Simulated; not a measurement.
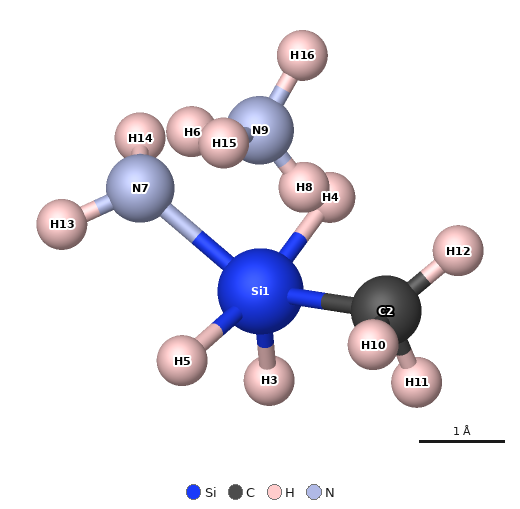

Fig. 1: The starting structure (ball-and-stick view, seen at a tilt; atoms are numbered from 1 in the order of the input).

# CH₁₂N₂Si: geometry relaxation (part 1 of 5)

System: CH₁₂N₂Si.
Method: RKS PBE0-D4/def2-TZVP.

The geometry is a transition state displaced along its imaginary mode. The reaction was set up to form Si1–N7, H6–N9 and C2–H8 and to break Si1–C2, H6–N7 and H8–N9 (atoms counted from 1 in the order of the input); sticks are drawn by distance alone. Figures and captions count atoms from 1; the log counts them from 0 in places.

## The input
```yaml
crystal:
  periodic: [false, false, false]
  atoms:
    - {symbol: Si, position_ang: [-0.511309, 0.161483, -0.992659]}
    - {symbol: C, position_ang: [1.328661, -0.486427, -0.957313]}
    - {symbol: H, position_ang: [-0.954436, 0.287292, -2.428825]}
    - {symbol: H, position_ang: [0.015895, 1.632577, -0.834200]}
    - {symbol: H, position_ang: [-1.021007, -1.308887, -0.771977]}
    - {symbol: H, position_ang: [-0.552578, 0.223356, 1.434080]}
    - {symbol: N, position_ang: [-1.728173, 0.619559, 0.354585]}
    - {symbol: H, position_ang: [0.846235, -0.282903, 0.839685]}
    - {symbol: N, position_ang: [0.523206, -0.155302, 1.651428]}
    - {symbol: H, position_ang: [1.576510, -1.519006, -0.640958]}
    - {symbol: H, position_ang: [1.340034, -0.511210, -2.045707]}
    - {symbol: H, position_ang: [2.174423, 0.171542, -0.674170]}
    - {symbol: H, position_ang: [-2.571291, 0.041610, 0.377008]}
    - {symbol: H, position_ang: [-2.022219, 1.599221, 0.345709]}
    - {symbol: H, position_ang: [0.500997, -1.020964, 2.184575]}
    - {symbol: H, position_ang: [1.054853, 0.548260, 2.158838]}
basis:
  gaussian: {orbitals: def2-TZVP}
hamiltonian: {xc: pbe0, dispersion: d4}
relax: {f_tol: 0.005, max_steps: 200}
```

Machine: 8 threads of Arm Neoverse V2, 23 GiB of memory available, shared host.

Command:
```bash
dft run in.yaml --threads 8 --pin off --events-out ev --progress --plain --max-ram 19148MiB
```

## The program's output
```
Functional definition: PBE0
  name "PBE0"
  cite "Adamo & Barone, J. Chem. Phys. 110, 6158 (1999) doi:10.1063/1.478522"
  cite "Perdew, Burke & Ernzerhof, Phys. Rev. Lett. 77, 3865 (1996) doi:10.1103/PhysRevLett.77.3865"
  parent pbe
  parameter a = 0.25
  parameter kappa = 0.804
  parameter beta = 0.06672455060314922
  exchange = (1 - a)*pbe_x(kappa = kappa, mu = beta*pi^2/3) + a*exact_x
  correlation = pbe_c(beta = beta)
1286 factors; their error is unknown
mean field evaluation 1: about -12067.8167 eV, gradient 8.3e1 eV
mean field evaluation 2: about -12056.8887 eV, gradient 1.0e2 eV
mean field evaluation 4: about -12081.3095 eV, gradient 6.4e0 eV
mean field evaluation 8: about -12081.3904 eV, gradient 5.7e-2 eV
mean field evaluation 16: about -12081.4115 eV, gradient 6.3e-5 eV
mean field -12081.41145010 eV, -443.9836817164 hartree, gradient 6.3e-5 eV, S^2 0.000000; 0 other end points of the search recorded, 0 dependent functions left out
the calculation of the forces begins
reference -12081.41148350 eV, -443.9836829438 hartree; 23, 23 occupied and 179, 179 virtual orbitals, 1286 factors
relax step   1: F+E_penalty+E_count = -12081.67050587 eV  Δ(F+E_penalty+E_count) = +0.000e0 eV  max|allowed force component| = 9.700e0 eV/Å  Δτ_max = 0.0000 Å  (27 SCF iters, accepted)
these checks for a lower state are left out or cut short: starts, cluster_reference, orbital_swaps, neighbouring_geometries, increment
1286 factors; their error is unknown
mean field -12082.31968448 eV, -444.0170587143 hartree, gradient 2.0e-5 eV, S^2 0.000000; 0 other end points of the search recorded, 0 dependent functions left out
the calculation of the forces begins
reference -12082.31971823 eV, -444.0170599547 hartree; 23, 23 occupied and 179, 179 virtual orbitals, 1286 factors
relax step   2: F+E_penalty+E_count = -12082.57320903 eV  Δ(F+E_penalty+E_count) = -9.027e-1 eV  max|allowed force component| = 1.293e0 eV/Å  Δτ_max = 0.1939 Å  (30 SCF iters, accepted)
[... from here on the SCF iterations and repeated set-up lines of each step are left out, up to the last step ...]
relax step   3: F+E_penalty+E_count = -12082.68757264 eV  Δ(F+E_penalty+E_count) = -1.144e-1 eV  max|allowed force component| = 9.938e-1 eV/Å  Δτ_max = 0.1461 Å  (30 SCF iters, accepted)
relax step   4: F+E_penalty+E_count = -12082.77169453 eV  Δ(F+E_penalty+E_count) = -8.412e-2 eV  max|allowed force component| = 1.388e0 eV/Å  Δτ_max = 0.0906 Å  (30 SCF iters, accepted)
relax step   5: F+E_penalty+E_count = -12082.99551683 eV  Δ(F+E_penalty+E_count) = -2.238e-1 eV  max|allowed force component| = 2.266e0 eV/Å  Δτ_max = 0.1937 Å  (35 SCF iters, accepted)
relax step   6: F+E_penalty+E_count = -12083.19043089 eV  Δ(F+E_penalty+E_count) = -1.949e-1 eV  max|allowed force component| = 1.905e0 eV/Å  Δτ_max = 0.1925 Å  (28 SCF iters, accepted)
relax step   7: F+E_penalty+E_count = -12083.36927423 eV  Δ(F+E_penalty+E_count) = -1.788e-1 eV  max|allowed force component| = 9.132e-1 eV/Å  Δτ_max = 0.2000 Å  (29 SCF iters, accepted)
relax step   8: F+E_penalty+E_count = -12083.42558001 eV  Δ(F+E_penalty+E_count) = -5.631e-2 eV  max|allowed force component| = 8.488e-1 eV/Å  Δτ_max = 0.1998 Å  (29 SCF iters, accepted)
relax step   9: F+E_penalty+E_count = -12083.53159619 eV  Δ(F+E_penalty+E_count) = -1.060e-1 eV  max|allowed force component| = 6.556e-1 eV/Å  Δτ_max = 0.1971 Å  (30 SCF iters, accepted)
relax step  10: F+E_penalty+E_count = -12083.62399841 eV  Δ(F+E_penalty+E_count) = -9.240e-2 eV  max|allowed force component| = 5.151e-1 eV/Å  Δτ_max = 0.1496 Å  (30 SCF iters, accepted)
relax step  11: F+E_penalty+E_count = -12083.70386487 eV  Δ(F+E_penalty+E_count) = -7.987e-2 eV  max|allowed force component| = 1.481e0 eV/Å  Δτ_max = 0.1949 Å  (30 SCF iters, accepted)
relax step  12: F+E_penalty+E_count = -12083.88698535 eV  Δ(F+E_penalty+E_count) = -1.831e-1 eV  max|allowed force component| = 1.273e0 eV/Å  Δτ_max = 0.1957 Å  (30 SCF iters, accepted)
relax step  13: F+E_penalty+E_count = -12084.09691885 eV  Δ(F+E_penalty+E_count) = -2.099e-1 eV  max|allowed force component| = 7.527e-1 eV/Å  Δτ_max = 0.1968 Å  (30 SCF iters, accepted)
relax step  14: F+E_penalty+E_count = -12084.20725661 eV  Δ(F+E_penalty+E_count) = -1.103e-1 eV  max|allowed force component| = 4.721e-1 eV/Å  Δτ_max = 0.1937 Å  (27 SCF iters, accepted)
relax step  15: F+E_penalty+E_count = -12084.28270615 eV  Δ(F+E_penalty+E_count) = -7.545e-2 eV  max|allowed force component| = 3.426e-1 eV/Å  Δτ_max = 0.2000 Å  (28 SCF iters, accepted)
relax step  16: F+E_penalty+E_count = -12084.31622617 eV  Δ(F+E_penalty+E_count) = -3.352e-2 eV  max|allowed force component| = 3.281e-1 eV/Å  Δτ_max = 0.1917 Å  (28 SCF iters, accepted)
relax step  17: F+E_penalty+E_count = -12084.32057088 eV  Δ(F+E_penalty+E_count) = -4.345e-3 eV  max|allowed force component| = 3.698e-1 eV/Å  Δτ_max = 0.1927 Å  (28 SCF iters, accepted)
relax step  18: F+E_penalty+E_count = -12084.32559892 eV  Δ(F+E_penalty+E_count) = -5.028e-3 eV  max|allowed force component| = 2.851e-1 eV/Å  Δτ_max = 0.1061 Å  (28 SCF iters, accepted)
relax step  19: F+E_penalty+E_count = -12084.33113329 eV  Δ(F+E_penalty+E_count) = -5.534e-3 eV  max|allowed force component| = 1.029e-1 eV/Å  Δτ_max = 0.1556 Å  (28 SCF iters, accepted)
relax step  20: F+E_penalty+E_count = -12084.33141291 eV  Δ(F+E_penalty+E_count) = -2.796e-4 eV  max|allowed force component| = 1.699e-1 eV/Å  Δτ_max = 0.0626 Å  (29 SCF iters, accepted)
relax step  21: F+E_penalty+E_count = -12084.33309608 eV  Δ(F+E_penalty+E_count) = -1.683e-3 eV  max|allowed force component| = 1.127e-1 eV/Å  Δτ_max = 0.0452 Å  (29 SCF iters, accepted)
relax step  22: F+E_penalty+E_count = -12084.33398847 eV  Δ(F+E_penalty+E_count) = -8.924e-4 eV  max|allowed force component| = 1.571e-1 eV/Å  Δτ_max = 0.0761 Å  (29 SCF iters, accepted)
relax step  23: F+E_penalty+E_count = -12084.33389769 eV  Δ(F+E_penalty+E_count) = +9.079e-5 eV  max|allowed force component| = 2.438e-1 eV/Å  Δτ_max = 0.0935 Å  (29 SCF iters, rejected (line search))
relax step  24: F+E_penalty+E_count = -12084.33745741 eV  Δ(F+E_penalty+E_count) = -3.469e-3 eV  max|allowed force component| = 4.762e-2 eV/Å  Δτ_max = 0.0452 Å  (29 SCF iters, accepted)
relax step  25: F+E_penalty+E_count = -12084.34124232 eV  Δ(F+E_penalty+E_count) = -3.785e-3 eV  max|allowed force component| = 3.215e-2 eV/Å  Δτ_max = 0.1000 Å  (27 SCF iters, accepted)
relax step  26: F+E_penalty+E_count = -12084.34545714 eV  Δ(F+E_penalty+E_count) = -4.215e-3 eV  max|allowed force component| = 2.064e-1 eV/Å  Δτ_max = 0.1467 Å  (27 SCF iters, accepted)
relax step  27: F+E_penalty+E_count = -12084.34749651 eV  Δ(F+E_penalty+E_count) = -2.039e-3 eV  max|allowed force component| = 3.128e-1 eV/Å  Δτ_max = 0.1365 Å  (28 SCF iters, accepted)
relax step  28: F+E_penalty+E_count = -12084.35159877 eV  Δ(F+E_penalty+E_count) = -4.102e-3 eV  max|allowed force component| = 1.924e-1 eV/Å  Δτ_max = 0.0802 Å  (28 SCF iters, accepted)
relax step  29: F+E_penalty+E_count = -12084.36080329 eV  Δ(F+E_penalty+E_count) = -9.205e-3 eV  max|allowed force component| = 2.510e-2 eV/Å  Δτ_max = 0.1045 Å  (28 SCF iters, accepted)
relax step  30: F+E_penalty+E_count = -12084.36226339 eV  Δ(F+E_penalty+E_count) = -1.460e-3 eV  max|allowed force component| = 3.936e-2 eV/Å  Δτ_max = 0.0700 Å  (29 SCF iters, accepted)
relax step  31: F+E_penalty+E_count = -12084.36335573 eV  Δ(F+E_penalty+E_count) = -1.092e-3 eV  max|allowed force component| = 9.891e-2 eV/Å  Δτ_max = 0.1024 Å  (28 SCF iters, accepted)
relax step  32: F+E_penalty+E_count = -12084.36413444 eV  Δ(F+E_penalty+E_count) = -7.787e-4 eV  max|allowed force component| = 3.395e-2 eV/Å  Δτ_max = 0.0184 Å  (30 SCF iters, accepted)
relax step  33: F+E_penalty+E_count = -12084.36457188 eV  Δ(F+E_penalty+E_count) = -4.374e-4 eV  max|allowed force component| = 5.315e-3 eV/Å  Δτ_max = 0.0270 Å  (28 SCF iters, accepted)
relax step  34: F+E_penalty+E_count = -12084.36493386 eV  Δ(F+E_penalty+E_count) = -3.620e-4 eV  max|allowed force component| = 2.703e-2 eV/Å  Δτ_max = 0.0592 Å  (28 SCF iters, accepted)
relax step  35: F+E_penalty+E_count = -12084.36503843 eV  Δ(F+E_penalty+E_count) = -1.046e-4 eV  max|allowed force component| = 2.894e-2 eV/Å  Δτ_max = 0.0317 Å  (28 SCF iters, accepted)
relax step  36: F+E_penalty+E_count = -12084.36514699 eV  Δ(F+E_penalty+E_count) = -1.086e-4 eV  max|allowed force component| = 1.695e-2 eV/Å  Δτ_max = 0.0088 Å  (30 SCF iters, accepted)
relax step  37: F+E_penalty+E_count = -12084.36520902 eV  Δ(F+E_penalty+E_count) = -6.203e-5 eV  max|allowed force component| = 1.381e-2 eV/Å  Δτ_max = 0.0086 Å  (31 SCF iters, accepted)
relax step  38: F+E_penalty+E_count = -12084.36527822 eV  Δ(F+E_penalty+E_count) = -6.919e-5 eV  max|allowed force component| = 1.650e-2 eV/Å  Δτ_max = 0.0208 Å  (30 SCF iters, accepted)
relax step  39: F+E_penalty+E_count = -12084.36533570 eV  Δ(F+E_penalty+E_count) = -5.748e-5 eV  max|allowed force component| = 1.847e-2 eV/Å  Δτ_max = 0.0280 Å  (30 SCF iters, accepted)
relax step  40: F+E_penalty+E_count = -12084.36537004 eV  Δ(F+E_penalty+E_count) = -3.434e-5 eV  max|allowed force component| = 1.962e-2 eV/Å  Δτ_max = 0.0225 Å  (29 SCF iters, accepted)
relax step  41: F+E_penalty+E_count = -12084.36540303 eV  Δ(F+E_penalty+E_count) = -3.299e-5 eV  max|allowed force component| = 1.856e-2 eV/Å  Δτ_max = 0.0220 Å  (30 SCF iters, accepted)
relax step  42: F+E_penalty+E_count = -12084.36543656 eV  Δ(F+E_penalty+E_count) = -3.353e-5 eV  max|allowed force component| = 2.193e-2 eV/Å  Δτ_max = 0.0248 Å  (29 SCF iters, accepted)
relax step  43: F+E_penalty+E_count = -12084.36540202 eV  Δ(F+E_penalty+E_count) = +3.454e-5 eV  max|allowed force component| = 4.157e-2 eV/Å  Δτ_max = 0.0477 Å  (28 SCF iters, rejected (line search))
relax step  44: F+E_penalty+E_count = -12084.36552987 eV  Δ(F+E_penalty+E_count) = -9.331e-5 eV  max|allowed force component| = 1.916e-2 eV/Å  Δτ_max = 0.0233 Å  (30 SCF iters, accepted)
relax step  45: F+E_penalty+E_count = -12084.36563466 eV  Δ(F+E_penalty+E_count) = -1.048e-4 eV  max|allowed force component| = 3.737e-2 eV/Å  Δτ_max = 0.0650 Å  (28 SCF iters, accepted)
relax step  46: F+E_penalty+E_count = -12084.36570313 eV  Δ(F+E_penalty+E_count) = -6.847e-5 eV  max|allowed force component| = 3.727e-2 eV/Å  Δτ_max = 0.0138 Å  (30 SCF iters, accepted)
relax step  47: F+E_penalty+E_count = -12084.36585934 eV  Δ(F+E_penalty+E_count) = -1.562e-4 eV  max|allowed force component| = 2.960e-2 eV/Å  Δτ_max = 0.0119 Å  (30 SCF iters, accepted)
relax step  48: F+E_penalty+E_count = -12084.36616097 eV  Δ(F+E_penalty+E_count) = -3.016e-4 eV  max|allowed force component| = 3.475e-2 eV/Å  Δτ_max = 0.0557 Å  (28 SCF iters, accepted)
relax step  49: F+E_penalty+E_count = -12084.36613563 eV  Δ(F+E_penalty+E_count) = +2.534e-5 eV  max|allowed force component| = 1.222e-1 eV/Å  Δτ_max = 0.1332 Å  (28 SCF iters, rejected (line search))
relax step  50: F+E_penalty+E_count = -12084.36647712 eV  Δ(F+E_penalty+E_count) = -3.161e-4 eV  max|allowed force component| = 3.305e-2 eV/Å  Δτ_max = 0.0649 Å  (28 SCF iters, accepted)
relax step  51: F+E_penalty+E_count = -12084.36611032 eV  Δ(F+E_penalty+E_count) = +3.668e-4 eV  max|allowed force component| = 8.468e-2 eV/Å  Δτ_max = 0.0977 Å  (29 SCF iters, rejected (line search))
relax step  52: F+E_penalty+E_count = -12084.36678467 eV  Δ(F+E_penalty+E_count) = -3.076e-4 eV  max|allowed force component| = 2.521e-2 eV/Å  Δτ_max = 0.0466 Å  (29 SCF iters, accepted)
relax step  53: F+E_penalty+E_count = -12084.36690846 eV  Δ(F+E_penalty+E_count) = -1.238e-4 eV  max|allowed force component| = 2.405e-2 eV/Å  Δτ_max = 0.0495 Å  (29 SCF iters, accepted)
relax step  54: F+E_penalty+E_count = -12084.36736758 eV  Δ(F+E_penalty+E_count) = -4.591e-4 eV  max|allowed force component| = 5.468e-2 eV/Å  Δτ_max = 0.0730 Å  (29 SCF iters, accepted)
relax step  55: F+E_penalty+E_count = -12084.36753516 eV  Δ(F+E_penalty+E_count) = -1.676e-4 eV  max|allowed force component| = 5.272e-2 eV/Å  Δτ_max = 0.0231 Å  (29 SCF iters, accepted)
relax step  56: F+E_penalty+E_count = -12084.36776431 eV  Δ(F+E_penalty+E_count) = -2.292e-4 eV  max|allowed force component| = 4.620e-2 eV/Å  Δτ_max = 0.0262 Å  (30 SCF iters, accepted)
relax step  57: F+E_penalty+E_count = -12084.36802000 eV  Δ(F+E_penalty+E_count) = -2.557e-4 eV  max|allowed force component| = 7.228e-2 eV/Å  Δτ_max = 0.1132 Å  (29 SCF iters, accepted)
relax step  58: F+E_penalty+E_count = -12084.36831819 eV  Δ(F+E_penalty+E_count) = -2.982e-4 eV  max|allowed force component| = 5.389e-2 eV/Å  Δτ_max = 0.0211 Å  (29 SCF iters, accepted)
relax step  59: F+E_penalty+E_count = -12084.36893662 eV  Δ(F+E_penalty+E_count) = -6.184e-4 eV  max|allowed force component| = 1.060e-2 eV/Å  Δτ_max = 0.0136 Å  (30 SCF iters, accepted)
relax step  60: F+E_penalty+E_count = -12084.36948168 eV  Δ(F+E_penalty+E_count) = -5.451e-4 eV  max|allowed force component| = 1.695e-2 eV/Å  Δτ_max = 0.0627 Å  (28 SCF iters, accepted)
relax step  61: F+E_penalty+E_count = -12084.36801196 eV  Δ(F+E_penalty+E_count) = +1.470e-3 eV  max|allowed force component| = 1.410e-1 eV/Å  Δτ_max = 0.1951 Å  (28 SCF iters, rejected (line search))
relax step  62: F+E_penalty+E_count = -12084.37022175 eV  Δ(F+E_penalty+E_count) = -7.401e-4 eV  max|allowed force component| = 3.772e-2 eV/Å  Δτ_max = 0.0954 Å  (28 SCF iters, accepted)
relax step  63: F+E_penalty+E_count = -12084.37042175 eV  Δ(F+E_penalty+E_count) = -2.000e-4 eV  max|allowed force component| = 7.310e-2 eV/Å  Δτ_max = 0.0865 Å  (28 SCF iters, accepted)
relax step  64: F+E_penalty+E_count = -12084.37123983 eV  Δ(F+E_penalty+E_count) = -8.181e-4 eV  max|allowed force component| = 5.080e-2 eV/Å  Δτ_max = 0.0183 Å  (29 SCF iters, accepted)
relax step  65: F+E_penalty+E_count = -12084.37180488 eV  Δ(F+E_penalty+E_count) = -5.651e-4 eV  max|allowed force component| = 8.161e-2 eV/Å  Δτ_max = 0.1046 Å  (29 SCF iters, accepted)
relax step  66: F+E_penalty+E_count = -12084.37470667 eV  Δ(F+E_penalty+E_count) = -2.902e-3 eV  max|allowed force component| = 1.050e-1 eV/Å  Δτ_max = 0.1596 Å  (28 SCF iters, accepted)
relax step  67: F+E_penalty+E_count = -12084.37363320 eV  Δ(F+E_penalty+E_count) = +1.073e-3 eV  max|allowed force component| = 1.743e-1 eV/Å  Δτ_max = 0.1985 Å  (27 SCF iters, rejected (line search))
relax step  68: F+E_penalty+E_count = -12084.37735820 eV  Δ(F+E_penalty+E_count) = -2.652e-3 eV  max|allowed force component| = 5.842e-2 eV/Å  Δτ_max = 0.0979 Å  (29 SCF iters, accepted)
relax step  69: F+E_penalty+E_count = -12084.37946191 eV  Δ(F+E_penalty+E_count) = -2.104e-3 eV  max|allowed force component| = 5.298e-2 eV/Å  Δτ_max = 0.0980 Å  (29 SCF iters, accepted)
relax step  70: F+E_penalty+E_count = -12084.37914937 eV  Δ(F+E_penalty+E_count) = +3.125e-4 eV  max|allowed force component| = 2.318e-1 eV/Å  Δτ_max = 0.1334 Å  (29 SCF iters, rejected (line search))
relax step  71: F+E_penalty+E_count = -12084.38078807 eV  Δ(F+E_penalty+E_count) = -1.326e-3 eV  max|allowed force component| = 6.177e-2 eV/Å  Δτ_max = 0.0641 Å  (29 SCF iters, accepted)
relax step  72: F+E_penalty+E_count = -12084.38191214 eV  Δ(F+E_penalty+E_count) = -1.124e-3 eV  max|allowed force component| = 7.755e-2 eV/Å  Δτ_max = 0.0723 Å  (28 SCF iters, accepted)
relax step  73: F+E_penalty+E_count = -12084.38177914 eV  Δ(F+E_penalty+E_count) = +1.330e-4 eV  max|allowed force component| = 2.080e-1 eV/Å  Δτ_max = 0.1096 Å  (28 SCF iters, rejected (line search))
relax step  74: F+E_penalty+E_count = -12084.38305487 eV  Δ(F+E_penalty+E_count) = -1.143e-3 eV  max|allowed force component| = 5.847e-2 eV/Å  Δτ_max = 0.0541 Å  (29 SCF iters, accepted)
relax step  75: F+E_penalty+E_count = -12084.38374504 eV  Δ(F+E_penalty+E_count) = -6.902e-4 eV  max|allowed force component| = 3.314e-2 eV/Å  Δτ_max = 0.0560 Å  (28 SCF iters, accepted)
relax step  76: F+E_penalty+E_count = -12084.38478273 eV  Δ(F+E_penalty+E_count) = -1.038e-3 eV  max|allowed force component| = 1.057e-1 eV/Å  Δτ_max = 0.0804 Å  (28 SCF iters, accepted)
relax step  77: F+E_penalty+E_count = -12084.38528261 eV  Δ(F+E_penalty+E_count) = -4.999e-4 eV  max|allowed force component| = 9.615e-2 eV/Å  Δτ_max = 0.0437 Å  (28 SCF iters, accepted)
relax step  78: F+E_penalty+E_count = -12084.38575464 eV  Δ(F+E_penalty+E_count) = -4.720e-4 eV  max|allowed force component| = 6.123e-2 eV/Å  Δτ_max = 0.0393 Å  (29 SCF iters, accepted)
relax step  79: F+E_penalty+E_count = -12084.38612019 eV  Δ(F+E_penalty+E_count) = -3.655e-4 eV  max|allowed force component| = 3.358e-2 eV/Å  Δτ_max = 0.0410 Å  (29 SCF iters, accepted)
relax step  80: F+E_penalty+E_count = -12084.38635764 eV  Δ(F+E_penalty+E_count) = -2.375e-4 eV  max|allowed force component| = 3.837e-2 eV/Å  Δτ_max = 0.0482 Å  (29 SCF iters, accepted)
relax step  81: F+E_penalty+E_count = -12084.38648646 eV  Δ(F+E_penalty+E_count) = -1.288e-4 eV  max|allowed force component| = 3.306e-2 eV/Å  Δτ_max = 0.0309 Å  (29 SCF iters, accepted)
relax step  82: F+E_penalty+E_count = -12084.38655882 eV  Δ(F+E_penalty+E_count) = -7.236e-5 eV  max|allowed force component| = 8.417e-3 eV/Å  Δτ_max = 0.0284 Å  (29 SCF iters, accepted)
relax step  83: F+E_penalty+E_count = -12084.38648333 eV  Δ(F+E_penalty+E_count) = +7.549e-5 eV  max|allowed force component| = 1.246e-2 eV/Å  Δτ_max = 0.0352 Å  (30 SCF iters, rejected (line search))
relax step  84: F+E_penalty+E_count = -12084.38662190 eV  Δ(F+E_penalty+E_count) = -6.308e-5 eV  max|allowed force component| = 5.563e-3 eV/Å  Δτ_max = 0.0172 Å  (30 SCF iters, accepted)
relax step  85: F+E_penalty+E_count = -12084.38662611 eV  Δ(F+E_penalty+E_count) = -4.213e-6 eV  max|allowed force component| = 1.140e-2 eV/Å  Δτ_max = 0.0122 Å  (29 SCF iters, accepted)
these checks for a lower state are left out or cut short: starts, cluster_reference, orbital_swaps, neighbouring_geometries, increment
1286 factors; their error is unknown
mean field evaluation 608: about -12084.1822 eV, gradient 6.1e-2 eV
mean field -12084.18223364 eV, -444.0855061333 hartree, gradient 1.2e-5 eV, S^2 0.000000; 0 other end points of the search recorded, 0 dependent functions left out
the calculation of the forces begins
reference -12084.18227120 eV, -444.0855075137 hartree; 23, 23 occupied and 179, 179 virtual orbitals, 1286 factors
relax step  86: F+E_penalty+E_count = -12084.38663307 eV  Δ(F+E_penalty+E_count) = -6.959e-6 eV  max|allowed force component| = 2.453e-3 eV/Å  Δτ_max = 0.0010 Å  (22 SCF iters, accepted)
```

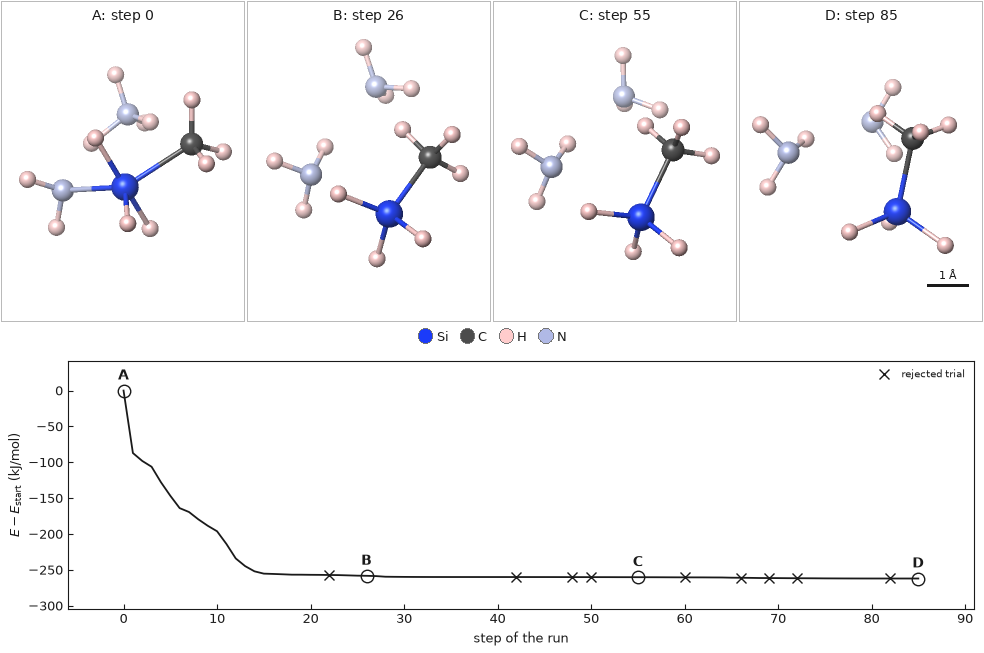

Fig. 2: Frames of the relaxation (ball-and-stick view, seen at a tilt) above the curves, on which the letters mark them (the first geometry is step 0 here and step 1 in the log).

Timing: the PBE0-D4/def2-TZVP run behind this (16 atoms in its input) took 2.1 min of wall time on 8 threads of Arm Neoverse V2. The machine was shared, so the time is rough. The program was a development build.
